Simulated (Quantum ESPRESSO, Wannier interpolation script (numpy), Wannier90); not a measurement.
# Strain and the Hall conductivities of AlRu, part 2 of 2

Aim: follow the Hall conductivities of AlRu as the cell is strained.

Quantum ESPRESSO and Wannier90; PBE, plane waves, spinors with spin–orbit coupling; Wannier interpolation.

So far. Step 6 (Interpolation on dense meshes): On the meshes from coarse to fine the spin Hall component z:xy at 300 K reads 108, 108 and 107 (hbar/e) S/cm. The last step changes it by about 1 %, so at the Fermi energy the sum has settled for this model. Step 7 (SCF on spinors, Quantum ESPRESSO): The run, held to time reversal, converged; its Fermi energy lies at 17.47 eV on this program's zero.

**9. Berry-phase sums**

Level of this step: Wannier interpolation of PBE plane-wave DFT on spinors with spin-orbit coupling, PseudoDojo norm-conserving fully relativistic potentials; rigid bands, intrinsic parts (Wannier interpolation script (numpy)).

The same sums are made on Wannier90's model.

berry.in

```
seed = w
model = wannier90
reduce_mesh = true
fermi_energy = 17.47415
temperature = 300
threads = 8
electrons = 11
meshes = 35 35 35  70 70 70  105 105 105
outer_window = 7.21 54.94
frozen_window = 7.21 20.47
l_leaves_out = 4  # p shells of the metals
broadening = 0.05
```

Launch:

```
$ python berry.py berry.in
```

Output:

```text
Wannier interpolation of Berry-phase quantities

 bands 54, functions 26, k-points 125 (5 5 5), neighbours 6
 states in the outer window: 48 to 52; frozen: 12 to 14
 subspace: Omega_I = 22.6627 A^2 [...]; least singular value of the projections 1.63e-01; [...]; share on the trial orbitals 0.9761
 total spread 29.2136 A^2
   n      centre (A)                     spread (A^2)
   1   -0.2747   -0.2302   -0.4077     1.1679
   2    0.2044   -0.4079    0.2938     1.1683
   3   -0.1821   -0.1793    0.4780     1.1706
   4    0.1462   -0.0549   -0.5180     1.1736
   5    0.5264   -0.1161   -0.0451     1.1740
   6   -0.5395   -0.0107    0.0287     1.1756
[...]
sums are averaged over 96 operations of the point group (48 with time reversal)
 Fermi level of the model for 11 electrons at 300 K: 17.4559 eV (-18 meV from the typed one)
 model ready after 4 s

 anomalous Hall conductivity at the Fermi level (S/cm)
   mesh            T = 0: yz          zx          xy    |  T: yz          zx          xy       seconds   points summed
   35   35   35          0.0         0.0         0.0  |         0.0         0.0         0.0       7.8     42875
   70   70   70          0.0         0.0         0.0  |         0.0         0.0         0.0       3.1     15000
  105  105  105          0.0         0.0         0.0  |         0.0         0.0         0.0       6.7     35750
 mesh 35 35 35: spin Hall z:xy x:yz y:zx      88.3      88.3      88.3; orbital    1014.2    1014.2    1014.2; Nernst   0.000   0.000   0.000
 mesh 70 70 70: spin Hall z:xy x:yz y:zx      89.9      89.9      89.9; orbital    1003.5    1003.5    1003.5; Nernst   0.000   0.000   0.000
 mesh 105 105 105: spin Hall z:xy x:yz y:zx      89.3      89.3      89.3; orbital    1004.2    1004.2    1004.2; Nernst   0.000   0.000   0.000
 largest part removed by the averaging on the shifted mesh 35 35 35 (noise of model and mesh): ahc 1, shc 9, ohc 48

 at the Fermi level, T = 300 K: states below 11.000, density of states 1.473 /eV a cell
[...]
plasma energies xx yy zz (eV):    8.129    8.129    8.129
[...]
spin Hall conductivity ((hbar/e) S/cm); rows current, columns field
   x         0.0        0.0        0.0
             0.0        0.0       89.3
             0.0      -89.3        0.0
   y         0.0        0.0      -89.3
             0.0        0.0        0.0
            89.3        0.0        0.0
   z         0.0       89.3        0.0
           -89.3        0.0        0.0
             0.0        0.0        0.0
 orbital (atom-centred) Hall conductivity ((hbar/e) S/cm); rows current, columns field
   x         0.0        0.0        0.0
             0.0        0.0     1004.2
             0.0    -1004.2        0.0
   y         0.0        0.0    -1004.2
             0.0        0.0        0.0
          1004.2        0.0        0.0
   z         0.0     1004.2        0.0
         -1004.2        0.0        0.0
             0.0        0.0        0.0
[...]
done after 21 s
```

It took 22 s on 8 threads of Intel Xeon at 2.60GHz (Ice Lake), shared host; peak memory 0.41 GiB.

The model follows the run's bands within 1.5 eV of the Fermi energy to 12 meV r.m.s. and 49 meV at worst, inside the 50 and 400 meV that were set as limits.

On the meshes from coarse to fine the spin Hall component z:xy at 300 K reads 88, 90 and 89 (hbar/e) S/cm. The last step changes it by under 1 %, so at the Fermi energy the sum has settled for this model.

**10. The other members**

The remaining members follow the same steps, on meshes that follow the cell. Their meshes and the values on the three meshes of the zone sum are listed; a run whose values don't stand shows the reason.

```csv
run,SCF mesh,Wannier mesh,finest sum,spin Hall value on the three meshes
volume strain -0.030,7×7×7,5×5×5,105×105×105,"96, 101, 100"
volume strain +0.030,7×7×7,5×5×5,105×105×105,"114, 119, 119"
volume strain +0.060,7×7×7,5×5×5,105×105×105,"126, 129, 128"
```

**11. Trends**

```csv
run,spin Hall conductivity ((hbar/e) S/cm),"miss along the path near the Fermi energy, r.m.s. (eV)"
unstrained,107,0.0101
volume strain -0.060,89,0.0116
volume strain -0.030,100,0.0105
volume strain +0.030,119,0.0107
volume strain +0.060,128,0.0108
```

The runs together, line z:xy. Spin Hall conductivity, z:xy against shift of the Fermi energy, zero at the neutral filling; values in (hbar/e) S/cm:

```csv
shift of the Fermi energy (eV),unstrained,volume strain -0.060,volume strain -0.030,volume strain +0.030,volume strain +0.060
-1.50,-869,-956,-939,-759,-633
-1.25,-981,-634,-810,-1091,-1079
-1.00,-365,-222,-283,-487,-610
-0.75,-179,-161,-161,-191,-198
-0.50,26.6,76.5,60.1,4.1,-42.5
-0.25,145,124,134,154,168
0.00,107,89.3,100,119,128
0.25,48.4,40.1,43.3,53.2,59.3
0.50,15.7,6.2,6.7,15.3,24.1
0.75,0.8,-9.7,-9.4,4.7,8.6
1.00,-4.2,-19.3,-16.5,1.6,7.7
1.25,4.9,-18.8,-13.1,18.1,35.1
1.50,57.5,-1.5,15.9,97.6,92.9
```

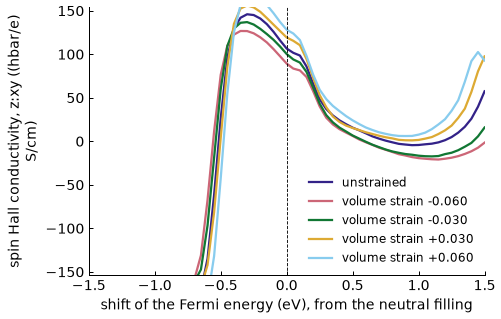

Spin Hall conductivity, z:xy against shift of the Fermi energy.

The three components z:xy, x:yz and y:zx, in (ħ/e) S/cm:

```csv
run,z:xy,x:yz,y:zx
unstrained,107,107,107
volume strain -0.060,89,89,89
volume strain -0.030,100,100,100
volume strain +0.030,119,119,119
volume strain +0.060,128,128,128
```

**12. A fit, tried on a run left out**

If no state crosses the Fermi energy abruptly, the value should move smoothly with the strain ε, and a parabola σ = c0 + c1 ε + c2 ε² should hold the slope and its change. Runs flagged as in doubt, or whose last mesh step exceeds 10 %, are not used. The run “volume strain +0.030” is left out of the fit.

```csv
ε,computed ((hbar/e) S/cm),fit,residual
-0.060,89,89,0
-0.030,100,99,1
0.000,107,108,-1
0.060,128,128,0
```

Least squares gives c0 = 108, c1 = 319.2 and c2 = 176.8 (hbar/e) S/cm, with an r.m.s. residual of 0.91. At ε = 0.030 the fit gives (108) + (319.2) × (0.030) + (176.8) × (0.030)² = 118, and the run left out has 119.

**13. Outcome**

| Quantity | Value |
| --- | --- |
| spin Hall conductivity z:xy, unstrained | 107 (hbar/e) S/cm |
| spin Hall conductivity z:xy, volume strain -0.060 | 89 (hbar/e) S/cm |
| spin Hall conductivity z:xy, volume strain -0.030 | 100 (hbar/e) S/cm |
| spin Hall conductivity z:xy, volume strain +0.030 | 119 (hbar/e) S/cm |
| spin Hall conductivity z:xy, volume strain +0.060 | 128 (hbar/e) S/cm |

**Reading.** The three components, equal by symmetry, span 89 to 128 (ħ/e) S/cm over the 5 runs whose values stand. Atoms moved with the cell and were not relaxed. The fit misses the run left out by 1 (hbar/e) S/cm, against a spread of 39 over the series. All runs share the errors of the recipe, which such a test can't show. Only the intrinsic part is computed; wherever there are carriers, scattering adds side-jump and skew parts of either sign.

[Logs and program files are shortened in this print: banners, set-up blocks, solver, clock and traceback lines can be left out without a mark of their own.]

[Logs are printed without paths, hosts, clocks, repeated set-up lines and the standing remarks that a program may print on its own settings, such as how far it seeks lower states.]

[Hosts, paths, dates, database ids (printed as entryN), source tags and the programs' standing remarks are cut or masked in the printed files.]

[Where a cell is said to come from a database of computed structures, the database is the Materials Project.]

[Lattice constants of own cells that a recipe calls measured were typed without a cited source.]

[This study's Quantum ESPRESSO runs used version 7.5.]
